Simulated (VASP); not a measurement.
# BN, AlN and GaN: how the bands change down the column

BN, AlN and GaN in one structure type (P6₃mc), each from an r²SCAN calculation by VASP. They differ in one element alone, B, Al and Ga, which stand in one column of the periodic table. Each panel has its zero at its own valence-band top.

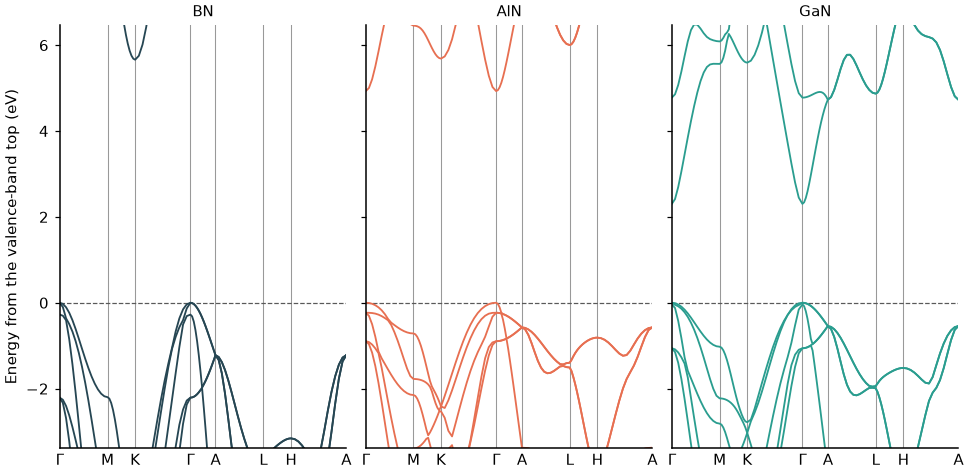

| compound | a (Å) | gap on the path (eV) | kind | valence top | conduction bottom |
| --- | --- | --- | --- | --- | --- |
| BN | 2.54 | 5.66 | indirect | Γ | K |
| AlN | 3.11 | 4.93 | direct | Γ | Γ |
| GaN | 3.19 | 2.30 | direct | Γ | Γ |

From BN to GaN the gap falls at each step, from 5.66 to 2.30 eV. BN is indirect, AlN is direct and GaN is direct.

Wall times of the underlying runs (VASP, SCF and bands, 4 atoms, cutoff 520 eV), on shared hosts:

| level | formula | k-mesh | hardware | wall time |
| --- | --- | --- | --- | --- |
| r2SCAN+rVV10 | BN | 10×10×5 | 4 MPI ranks of Intel Xeon 6975P-C (Granite Rapids) | 30 s |
| r2SCAN | AlN | 8×8×5 | 4 MPI ranks of Intel Xeon Platinum 8259CL at 2.50GHz (Skylake/Cascade Lake) | 64 s |
| r2SCAN | GaN | 7×7×4 | 4 MPI ranks of Intel Xeon 6975P-C (Granite Rapids) | 75 s |
